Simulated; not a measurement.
# SiC (Moissanite 3C, F-43m) under biaxial strain in the (001) plane, part 2 of 3

Wanted: the shifts of the zone-centre modes of SiC (Moissanite 3C, F-43m) with strain.

DFT PBE, scalar-relativistic, plane waves, PAW; PAW set soft_1.

So far: The starting structure; Relaxation.

**3. Tight relaxation**

Phonons need small forces and stress, so the relaxation is finished with tight tolerances on 12×12×12 k points.

input.yaml

```yaml
crystal:
  lattice:
    - [0.0, 2.1898563756, 2.1898563756]
    - [2.1898563756, 0.0, 2.1898563756]
    - [2.1898563756, 2.1898563756, 0.0]
  atoms:
    - { symbol: C, position: [0.75, 0.75, 0.75] }
    - { symbol: Si, position: [0.0, 0.0, 0.0] }
kpoints:
  mp_grid: { grid: [12, 12, 12] }
hamiltonian:
  xc: pbe
  pseudopotentials: { kind: paw, paw: { folder: soft_1 } }
scf:
  occupations: { method: fixed }
output:
  forces: true
  stress: true
  eigenvalues: true
  write_density: true
  write_potential: true
  elf: true
  volumetric_format: npy
relax:
  adjacent_minimum: "off"
  f_tol: 0.001
  max_steps: 60
  cell: { stress_tol: 0.01 }
```

Started as:

```bash
dft run input.yaml --threads 4 --pin off --max-ram 10240MiB --backend cpu --events-out ev --progress --plain --runs-dir out
```

Numbers of over 12 decimals in the logs are rounded to 6 here.

The program printed:

```text
[...]
Crystal: 2 atoms, lattice volume = 21.003 Å³
Basis set: ecut = 420 eV, 411 PW (Γ), exchange–correlation on 48×48×48 points (8 copies of the dense FFT grid, shifted against one another)
Bands: 8, of which v1, the nominal top of the filled ones, is band 4 counted from 1 (3 counted from 0)
Symmetry: 24 space group operations
[...]
k-points: 72 of 1728 (time reversal used)
[...]
P = ⅓ Tr σ = -0.0002 GPa (-0.002 kbar)
--- Band table (eV; the first three rows and the last of 72) ---
[...]
--- Relaxed structure (1 steps of the walk, 1 accepted, 1 SCFs on fresh bases) ---
[...]
cell:  # Å, volume = 21.0028 Å³
    - [0.0, 2.1898563756, 2.1898563756]
    - [2.1898563756, 0.0, 2.1898563756]
    - [2.1898563756, 2.1898563756, 0.0]
  atoms:
    - { symbol: C, position: [0.75, 0.75, 0.75] }
    - { symbol: Si, position: [0.0, 0.0, 0.0] }
[key lines of the parts left out:]
SCF converged after 5 iterations
Free energy (F): -887.162946 eV
Fermi energy:    9.294494 eV
```

Run time: 1.3 s. Hardware: 4 threads of Arm Neoverse V1, shared host; peak memory 0.28 GiB.

Little changed from the start: no atom moved by 0.005 Å and no cell edge by 0.1 %.

This step gave:

* pressure: -1.62e-4 GPa
* gap on the k-mesh: 1.374 eV

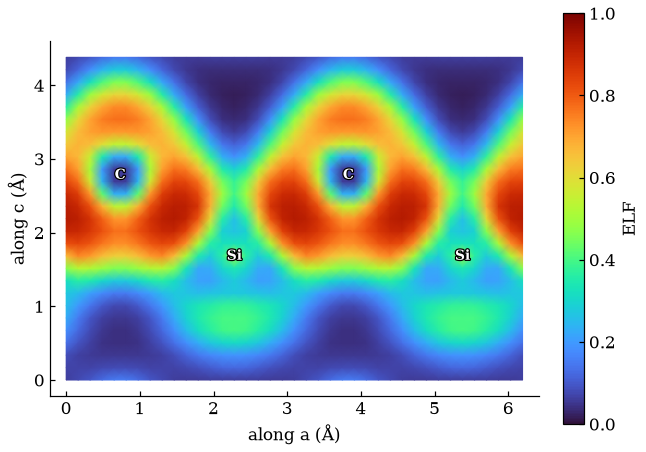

ELF in the ac plane of a cell with a along [110], b along [-110] and c along [001] of the cube at fractional y = 0.000, with atoms of C and Si within 0.2 Å of it. It is the smooth field of the valence electrons, not physical close to the nuclei. The map starts off the cell's origin, so that atoms lie inside it.

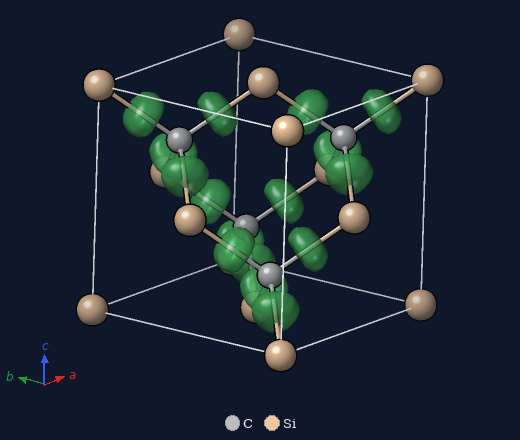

Surface of ELF = 0.84. Bonds to atoms that aren't drawn are left out.

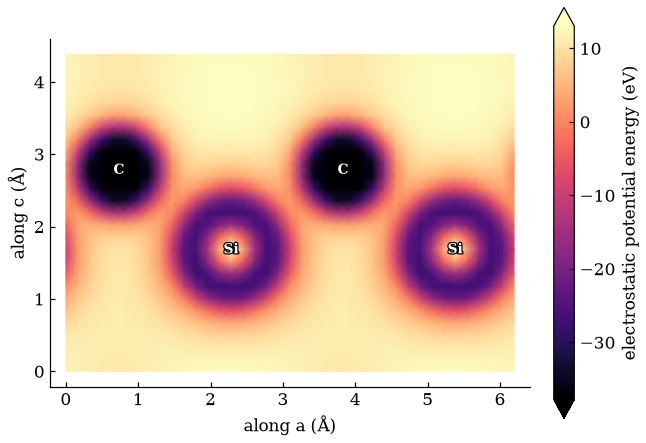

Electrostatic potential energy in the ac plane of a cell with a along [110], b along [-110] and c along [001] of the cube at fractional y = 0.000, with atoms of C and Si within 0.2 Å of it. With pseudopotentials it is smooth inside the atoms' cores, unlike the true potential. The map starts off the cell's origin, so that atoms lie inside it.

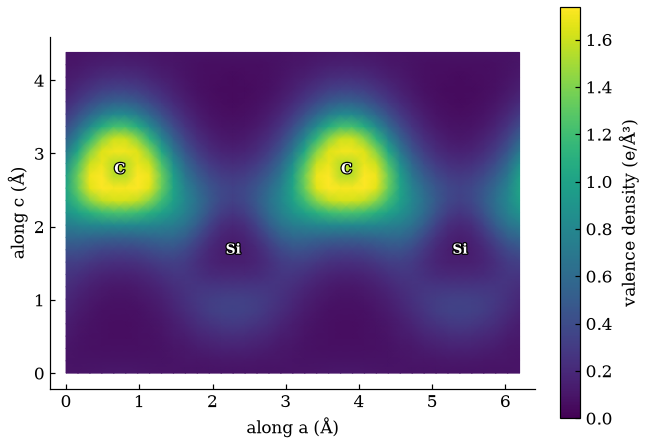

Valence density in the ac plane of a cell with a along [110], b along [-110] and c along [001] of the cube at fractional y = 0.000, with atoms of C and Si within 0.2 Å of it. It is the smooth field of the valence electrons, not physical close to the nuclei. The map starts off the cell's origin, so that atoms lie inside it.

The forces vanish by symmetry and the pressure is 0.000 GPa, within the tolerances set. The cell now holds 10.50 Å³/atom.

**4. Modes at rest**

The modes at rest are the reference of the series, and the response to a field gives the dielectric tensor and the Born charges.

input.yaml, the sections that differ from step 3:

```yaml
output:
  eigenvalues: true
phonons:
  method: dfpt
  dielectric: true
  rigid_motions: translations
# crystal, kpoints, hamiltonian, scf: as in step 3
# relax: removed
```

The program printed:

```text
[...]
Crystal: 2 atoms, lattice volume = 21.003 Å³
Basis set: ecut = 420 eV, 411 PW (Γ), exchange–correlation on 48×48×48 points (8 copies of the dense FFT grid, shifted against one another)
Bands: 8, of which v1, the nominal top of the filled ones, is band 4 counted from 1 (3 counted from 0)
Symmetry: 24 space group operations
k-points: 280 of 1728 (irreducible under 4 space group operations, time reversal used)
[...]
SCF iter   1: F=—  HF=-888.619143 eV  |F-HF|=—  |Δ(HF+E_count)|=         —  Δρ=1.35e-1  dr2=4.75e0  ethr=3.10e-3  ⟨swp⟩=4.5  Hψ=15544  notcnv=0  defer=259
[...]
SCF iter   8: F=-887.162946 eV  HF=-887.162946 eV  |F-HF|=1.02e-12  |Δ(HF+E_count)|=   1.02e-9  Δρ=5.39e-7  dr2=3.17e-11  ethr=1.25e-12  ⟨swp⟩=6.5  Hψ=16363  notcnv=0
SCF 1 converged in 8 iterations: F = -887.162946 eV  dr2 = 3.17e-11
[...]
NSCF: frozen V_eff on 1 k-points
DFPT response loops at Γ: preconditioner auto → none (the input reference at scf.mixing.eps_inf says where Resta's filter doesn't serve); β = 0.50; Broyden in place of MSR1
── the response to a field inside a basis, on 12×12×12 k-points: an SCF that follows is theirs, and a resumed run solves both again ──
Bands: 5, of which v1, the nominal top of the filled ones, is band 4 counted from 1 (3 counted from 0)
k-points: 182 of 1728 (irreducible under 6 space group operations, time reversal used)
[...]
Eigensolver: Dense (182 Hₖ)
SCF iter   1: F=—  HF=-887.163331 eV  |F-HF|=—  |Δ(HF+E_count)|=         —  Δρ=1.78e-4  dr2=8.97e-7  ethr=1.00e-1
[...]
SCF iter   3: F=-887.163334 eV  HF=-887.163334 eV  |F-HF|=3.71e-8  |Δ(HF+E_count)|=   7.86e-7  Δρ=1.91e-5  dr2=6.17e-8  ethr=3.00e-9
SCF 1 converged in 3 iterations: F = -887.163334 eV  dr2 = 6.17e-8
[...]
SCF converged after 8 iterations
Free energy (F): -887.162946 eV
[...]
Internal energy: -887.162946 eV  (E = F + TS)
E sigma→0 (E₀):  -887.162946 eV
Fermi energy:    9.294493 eV
[...]
--- Band table (eV; the first three rows and the last of 280) ---
[...]
--- Phonons (Γ-DFPT): 2 representative perturbations + reference, on 280 of 1728 k-points (Σ response iterations 6) ---
  k mesh reduced under 4 symmetry operations, with k and −k counted as one. Each operation leaves every solved perturbation unchanged. A smaller set is not considered because the run solves the response to a homogeneous field
  ASR residual: 2.588e-4 → 0.000e0 eV/Å²; symmetrization residual: 3.162e-7 eV/Å²
  ASR residual per site (eV/Å²): 2.59e-4 1.46e-4
  Γ frequencies (cm⁻¹): 0.00 0.00 0.00 774.91 774.91 774.91
  ε∞ (high-frequency dielectric tensor):
        7.001050    -0.000000     0.000000
       -0.000000     7.001050     0.000000
        0.000000     0.000000     7.001050
  ε⁰ (static dielectric tensor: ions relaxed, cell fixed):
       10.387850    -0.000000    -0.000000
       -0.000000    10.387850     0.000000
       -0.000000     0.000000    10.387850
  ε⁰ − ε∞ (ionic part):
        3.386800    -0.000000    -0.000000
       -0.000000     3.386800     0.000000
       -0.000000     0.000000     3.386800
  softest optical mode at Γ: 774.91 cm⁻¹; the repairs (sum rule, projections) moved no ω² at Γ by more than (2.43 cm⁻¹)²
  Born effective charges Z* (e; rows j = field, columns β = displacement):
    site 0:
        -2.70241    0.00000    0.00000
        -0.00000   -2.70241   -0.00000
         0.00000   -0.00000   -2.70241
    site 1:
         2.70241   -0.00000   -0.00000
         0.00000    2.70241    0.00000
        -0.00000    0.00000    2.70241
  Z* charge neutrality: 6.681e-4 e pre-enforcement
  solved inside a basis spanned on kpoints, on 12×12×12 k-points, its susceptibility summed on 16×16×16: ε∞ is read to err by 2.0e-2, Z* by 9.2e-3 e (field_mesh: kpoints solves on kpoints); Z* is corrected for what the basis lacks
  optical modes at Γ without the LO–TO term, one row a degenerate level:
      ω (cm⁻¹)  modes    IR ((D/Å)²/amu)
        774.91      3            60.0804
  optical modes at Γ + LO–TO along q̂ = [1.0000, 0.0000, 0.0000]:
      ω (cm⁻¹)  modes    IR ((D/Å)²/amu)
        774.91      2            40.0536
        943.92      1            20.0268
  optical modes at Γ + LO–TO along q̂ = [0.0000, 1.0000, 0.0000]:
      ω (cm⁻¹)  modes    IR ((D/Å)²/amu)
        774.91      2            40.0536
        943.92      1            20.0268
  optical modes at Γ + LO–TO along q̂ = [0.0000, 0.0000, 1.0000]:
      ω (cm⁻¹)  modes    IR ((D/Å)²/amu)
        774.91      2            40.0536
        943.92      1            20.0268
```

The job ended after 11 s (4 threads; peak memory 0.51 GiB; 41 s of CPU time).

The column dr2 measures how far the density is from self-consistency, as an energy; F and HF (Harris–Foulkes) agree once it is small.

Numbers from this step:

| Property | Result |
| --- | --- |
| sum-rule residual before enforcement | 2.59e-4 eV/Å² |
| miss of the charge sum rule | 6.68e-4 e |
| estimated error of the dielectric tensor | 0.01971 |
| estimated error of the Born charges | 0.009189 e |
| point group | -43m |
| highest optical mode at the zone centre (no LO-TO term) | 774.9 cm⁻¹ |
| lowest optical zone-centre mode | 774.9 cm⁻¹ |
| mean high-frequency dielectric constant | 7.001 |
| largest Born charge (third of the trace) | -2.702 e |
| mean static dielectric constant | 10.39 |
| top of the zone-centre spectrum with the field | 943.9 cm⁻¹ |

Without the LO-TO term. Patterns of degenerate modes are one choice out of their space. Modes at Γ, with each element's share of the kinetic energy:

| mode | frequency (cm⁻¹) | symmetry | C % | Si % |
| --- | --- | --- | --- | --- |
| 1 | 0.0 | acoustic | 30 | 70 |
| 2 | 0.0 | acoustic | 30 | 70 |
| 3 | 0.0 | acoustic | 30 | 70 |
| 4 | 774.9 | T2 | 70 | 30 |
| 5 | 774.9 | T2 | 70 | 30 |
| 6 | 774.9 | T2 | 70 | 30 |

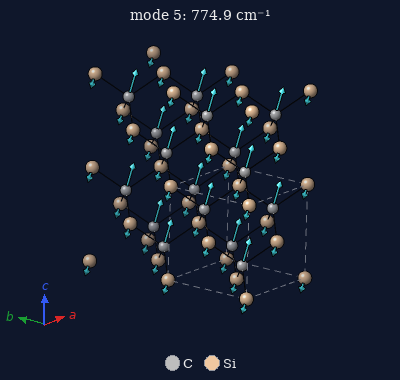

Displacement patterns of mode 5 at Γ; arrows are exaggerated. Bonds to atoms that aren't drawn are left out. 1×2×2 conventional cells are drawn. Some periodic images of atoms are drawn too.

Optical modes at the zone centre, without and with the macroscopic field of the longitudinal modes; each column is sorted by frequency, so a row need not hold one and the same mode. Modes with and without the field, by row:

| rank among optical modes | no field (cm⁻¹) | q along (1, 0, 0) (cm⁻¹) |
| --- | --- | --- |
| 1 | 774.9 | 774.9 |
| 2 | 774.9 | 774.9 |
| 3 | 774.9 | 943.9 |

Born charge (rows field, columns displacement) (e), principal values of the symmetric part by kind of site:

| atom | atoms with these values | low | middle | high | mean |
| --- | --- | --- | --- | --- | --- |
| C1 | 1 | -2.70 | -2.70 | -2.70 | -2.70 |
| Si2 | 1 | 2.70 | 2.70 | 2.70 | 2.70 |

In full for Si2:

```
2.70 0.00 0.00
0.00 2.70 0.00
0.00 0.00 2.70
```

High-frequency dielectric tensor:

```
7.00 0.00 0.00
0.00 7.00 0.00
0.00 0.00 7.00
```

Static dielectric tensor (ions relaxed, fixed cell):

```
10.39  0.00  0.00
 0.00 10.39  0.00
 0.00  0.00 10.39
```

Transverse modes. Infrared lines, with heights relative to the strongest:

| position (cm⁻¹) | label | relative intensity |
| --- | --- | --- |
| 775 | T2 | 100 |

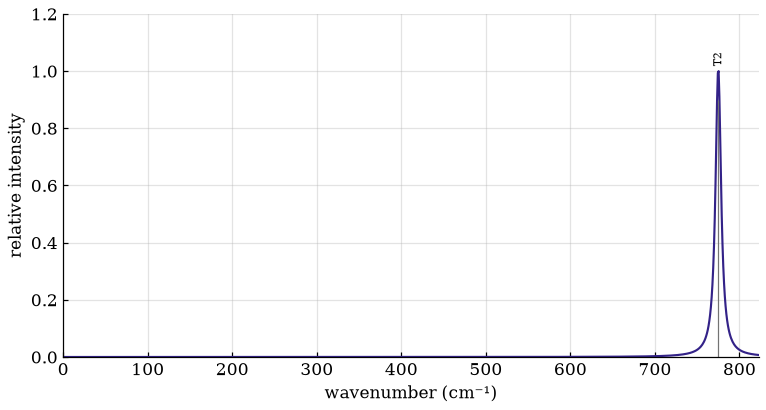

The infrared spectrum, broadened with Lorentzians of width 8 cm⁻¹; bars mark the lines.

Before it was imposed, the acoustic sum rule was missed by 2.6e-4 eV/Å² and the charge sum rule by 6.7e-4 e. Small misses are needed for a sound result but don't prove that mesh and cutoff are converged. The lowest optical mode is real, 775 cm⁻¹.

**5. A member of the series: biaxial strain of +4 % in the (001) plane**

The cell takes a biaxial strain of +4 % in the (001) plane. The strained lengths are held, while the rest of the cell and the atoms relax.

input.yaml

```yaml
crystal:
  lattice:
    - [0.0, 2.2774506308, 2.1446446942]
    - [2.2774506308, 0.0, 2.1446446942]
    - [2.2774506308, 2.2774506308, 0.0]
  atoms:
    - { symbol: C, position: [0.75, 0.75, 0.75] }
    - { symbol: Si, position: [0.0, 0.0, 0.0] }
  conventional_axes: [[-1, 1, 1], [1, -1, 1], [1, 1, -1]]
kpoints:
  mp_grid: { grid: [12, 12, 12] }
hamiltonian:
  xc: pbe
  pseudopotentials: { kind: paw, paw: { folder: soft_1 } }
scf:
  occupations: { method: gaussian, width: 0.02 }
output:
  forces: true
  stress: true
  eigenvalues: true
relax:
  adjacent_minimum: "off"
  f_tol: 0.001
  max_steps: 60
  cell: { stress_tol: 0.01, fix: [a, b, gamma] }
```

The program printed:

```text
[...]
Crystal: 2 atoms, lattice volume = 22.248 Å³
Basis set: ecut = 420 eV, 427 PW (Γ), exchange–correlation on 48×48×48 points (8 copies of the dense FFT grid, shifted against one another)
Bands: 8, of which v1, the nominal top of the filled ones, is band 4 counted from 1 (3 counted from 0)
Symmetry: 8 space group operations
[...]
k-points: 163 of 1728 (time reversal used)
[...]
P = ⅓ Tr σ = -9.9580 GPa (-99.580 kbar)
--- Band table (eV; the first three rows and the last of 163) ---
[...]
--- Relaxed structure (4 steps of the walk, 4 accepted, 2 SCFs on fresh bases) ---
[...]
cell:  # Å, volume = 22.0845 Å³
    - [0, 2.2774506308, 2.128917]
    - [2.2774506308, 0, 2.128917]
    - [2.2774506308, 2.2774506308, 0]
  atoms:
    - { symbol: C, position: [0.750000, 0.750000, 0.750000] }
    - { symbol: Si, position: [0, 0, 0] }
[key lines of the parts left out:]
SCF converged after 5 iterations
Free energy (F): -887.080484 eV
Fermi energy:    9.358097 eV
```

Elapsed: 6.2 s, on 4 threads; peak memory 0.33 GiB; 23 s of CPU time.

Step by step:

| step | energy less that of the first step (eV) | largest force component (eV/Å) | pressure (GPa) | volume (Å³) |
| --- | --- | --- | --- | --- |
| 1 | 0.0000 | 0.0000 | -11.15 | 22.25 |
| 2 | -0.0011 | 0.0000 | -10.30 | 22.13 |
| 3 | -0.0012 | 0.0000 | -9.96 | 22.09 |
| 4* | -0.0011 | 0.0000 | -9.97 | 22.09 |
| 5 | -0.0011 | 0.0000 | -9.96 | 22.08 |
| 6* | -0.0011 | 0.0000 | -9.96 | 22.08 |

Relaxation steps marked * repeat the geometry before them on a plane-wave basis chosen anew for their cell, so energy and pressure can jump there.

The run keeps the 8 symmetry operations that it works with, so distortions that break them were not tested.

| conventional cell, symmetrised | before | after | change |
| --- | --- | --- | --- |
| a (Å) | 3.221 | 3.221 | +0.0 % |
| b (Å) | 3.221 | 3.221 | +0.0 % |
| c (Å) | 4.289 | 4.258 | -0.7 % |
| volume (Å³/atom) | 11.12 | 11.04 | -0.7 % |

Final coordinates:

```xyz
2
Lattice="0.0000 2.2775 2.1289 2.2775 0.0000 2.1289 2.2775 2.2775 0.0000" Properties=species:S:1:pos:R:3 pbc="T T T"
C     3.4162    3.4162    3.1934
Si    0.0000    0.0000    0.0000
```

This step gave:

- pressure: -9.958 GPa
- gap on the k-mesh: 0.7826 eV
- volume per atom: 11.04 Å³

The forces vanish by symmetry.

The cell shrank by 0.7 % in volume.

**6. Zone-centre modes of the member: biaxial strain of +4 % in the (001) plane**

The zone-centre modes follow for biaxial strain of +4 % in the (001) plane, with the response to a field.

input.yaml, the sections that differ from step 5:

```yaml
crystal:
  lattice:
    - [0.0, 2.2774506308, 2.1289166952]
    - [2.2774506308, 0.0, 2.1289166952]
    - [2.2774506308, 2.2774506308, 0.0]
  atoms:
    - { symbol: C, position: [0.75, 0.75, 0.75] }
    - { symbol: Si, position: [0.0, 0.0, 0.0] }
scf:
  occupations: { method: fixed }
output:
  eigenvalues: true
phonons:
  method: dfpt
  dielectric: true
  rigid_motions: translations
# kpoints, hamiltonian: as in step 5
# relax: removed
```

The program printed:

```text
[...]
Crystal: 2 atoms, lattice volume = 22.084 Å³
Basis set: ecut = 420 eV, 419 PW (Γ), exchange–correlation on 48×48×48 points (8 copies of the dense FFT grid, shifted against one another)
Bands: 8, of which v1, the nominal top of the filled ones, is band 4 counted from 1 (3 counted from 0)
Symmetry: 8 space group operations
k-points: 868 of 1728 (irreducible under 1 space group operation, time reversal used)
[...]
SCF iter   1: F=—  HF=-888.401856 eV  |F-HF|=—  |Δ(HF+E_count)|=         —  Δρ=1.26e-1  dr2=4.44e0  ethr=3.10e-3  ⟨swp⟩=4.6  Hψ=48388  notcnv=0  defer=939
[...]
SCF iter   9: F=-887.080484 eV  HF=-887.080484 eV  |F-HF|=2.27e-13  |Δ(HF+E_count)|=  3.02e-11  Δρ=4.54e-8  dr2=2.35e-13  ethr=1.25e-12  ⟨swp⟩=7.4  Hψ=43816  notcnv=0
SCF 1 converged in 9 iterations: F = -887.080484 eV  dr2 = 2.35e-13
[...]
Bands: 5, of which v1, the nominal top of the filled ones, is band 4 counted from 1 (3 counted from 0)
k-points: 468 of 1728 (irreducible under 2 space group operations, time reversal used)
[...]
Eigensolver: Dense (468 Hₖ)
SCF iter   1: F=—  HF=-887.080774 eV  |F-HF|=—  |Δ(HF+E_count)|=         —  Δρ=1.63e-4  dr2=7.92e-7  ethr=1.00e-1
[...]
SCF iter   3: F=-887.080776 eV  HF=-887.080776 eV  |F-HF|=3.60e-8  |Δ(HF+E_count)|=   6.74e-7  Δρ=1.94e-5  dr2=6.37e-8  ethr=2.67e-9
SCF 1 converged in 3 iterations: F = -887.080776 eV  dr2 = 6.37e-8
[...]
SCF converged after 9 iterations
Free energy (F): -887.080484 eV
[...]
Internal energy: -887.080484 eV  (E = F + TS)
E sigma→0 (E₀):  -887.080484 eV
Fermi energy:    8.966785 eV
[...]
--- Band table (eV; the first three rows and the last of 868) ---
[...]
k mesh reduced under 1 symmetry operation, with k and −k counted as one. Each operation leaves every solved perturbation unchanged. A smaller set is not considered because the run solves the response to a homogeneous field
  ASR residual: 1.085e-5 → 0.000e0 eV/Å²; symmetrization residual: 3.340e-7 eV/Å²
  ASR residual per site (eV/Å²): 9.39e-6 1.08e-5
  Γ frequencies (cm⁻¹): 0.00 0.00 0.00 724.58 728.14 728.14
  ε∞ (high-frequency dielectric tensor):
        7.328428    -0.000000    -0.000000
       -0.000000     7.328428     0.000000
       -0.000000     0.000000     7.028485
  ε⁰ (static dielectric tensor: ions relaxed, cell fixed):
       11.060598    -0.000000    -0.000000
       -0.000000    11.060598     0.000000
       -0.000000     0.000000    10.369629
  ε⁰ − ε∞ (ionic part):
        3.732170     0.000000     0.000000
        0.000000     3.732170     0.000000
        0.000000     0.000000     3.341144
[...]
Born effective charges Z* (e; rows j = field, columns β = displacement):
    site 0:
        -2.73341    0.00000    0.00000
         0.00000   -2.73341   -0.00000
        -0.00000   -0.00000   -2.57362
    site 1:
         2.73341    0.00000    0.00000
         0.00000    2.73341    0.00000
         0.00000    0.00000    2.57362
  Z* charge neutrality: 8.888e-4 e pre-enforcement
[...]
optical modes at Γ without the LO–TO term, one row a degenerate level:
      ω (cm⁻¹)  modes    IR ((D/Å)²/amu)
        724.58      1            18.1634
        728.14      2            40.9779
  optical modes at Γ + LO–TO along q̂ = [1.0000, 0.0000, 0.0000]:
      ω (cm⁻¹)  modes    IR ((D/Å)²/amu)
        724.58      1            18.1634
        728.14      1            20.4889
        894.54      1            20.4889
  optical modes at Γ + LO–TO along q̂ = [0.0000, 1.0000, 0.0000]:
      ω (cm⁻¹)  modes    IR ((D/Å)²/amu)
        724.58      1            18.1634
        728.14      1            20.4889
        894.54      1            20.4889
  optical modes at Γ + LO–TO along q̂ = [0.0000, 0.0000, 1.0000]:
      ω (cm⁻¹)  modes    IR ((D/Å)²/amu)
        728.14      2            40.9779
        880.11      1            18.1634
```

Elapsed: 34 s, on 4 threads; peak memory 0.96 GiB.

Numbers from this step:

```
sum-rule residual before enforcement                    : 1.08e-5 eV/Å²
miss of the charge sum rule                             : 8.89e-4 e
estimated error of the dielectric tensor                : 0.02096
estimated error of the Born charges                     : 0.009386 e
point group                                             : -42m
highest optical mode at the zone centre (no LO-TO term) : 728.1 cm⁻¹
lowest optical zone-centre mode                         : 724.6 cm⁻¹
mean high-frequency dielectric constant                 : 7.228
largest Born charge (third of the trace)                : -2.680 e
mean static dielectric constant                         : 10.83
top of the zone-centre spectrum with the field          : 894.5 cm⁻¹
```

Without the LO-TO term. Patterns of degenerate modes are one choice out of their space. The modes at Γ (shares of kinetic energy by element, %):

| mode | frequency (cm⁻¹) | symmetry | C % | Si % |
| --- | --- | --- | --- | --- |
| 1 | 0.0 | acoustic | 30 | 70 |
| 2 | 0.0 | acoustic | 30 | 70 |
| 3 | 0.0 | acoustic | 30 | 70 |
| 4 | 724.6 | B2 | 70 | 30 |
| 5 | 728.1 | E | 70 | 30 |
| 6 | 728.1 | E | 70 | 30 |

Transverse modes. Infrared lines, with heights relative to the strongest:

| position (cm⁻¹) | label | relative intensity |
| --- | --- | --- |
| 725 | B2 | 44 |
| 728 | E | 100 |

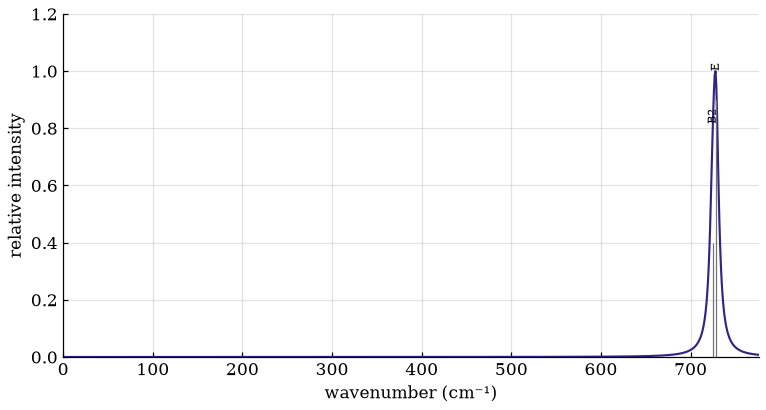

The infrared spectrum, broadened with Lorentzians of width 8 cm⁻¹; bars mark the lines.

Without the LO-TO term the lowest optical mode is real, 725 cm⁻¹, and the highest lies at 728.1 cm⁻¹.

Between step 4 and this run (strain 4 %) the value for the highest optical mode at the zone centre (no LO-TO term) moves from 775 cm⁻¹ to 728 cm⁻¹ (-6 %).

(Continued in part 3 of 3.)

[Logs are printed without paths, hosts, clocks, repeated set-up lines and the standing remarks that a program may print on its own settings, such as how far it seeks lower states.]

[Hosts, paths, dates, database ids (printed as entryN), source tags and the programs' standing remarks are cut or masked in the printed files.]
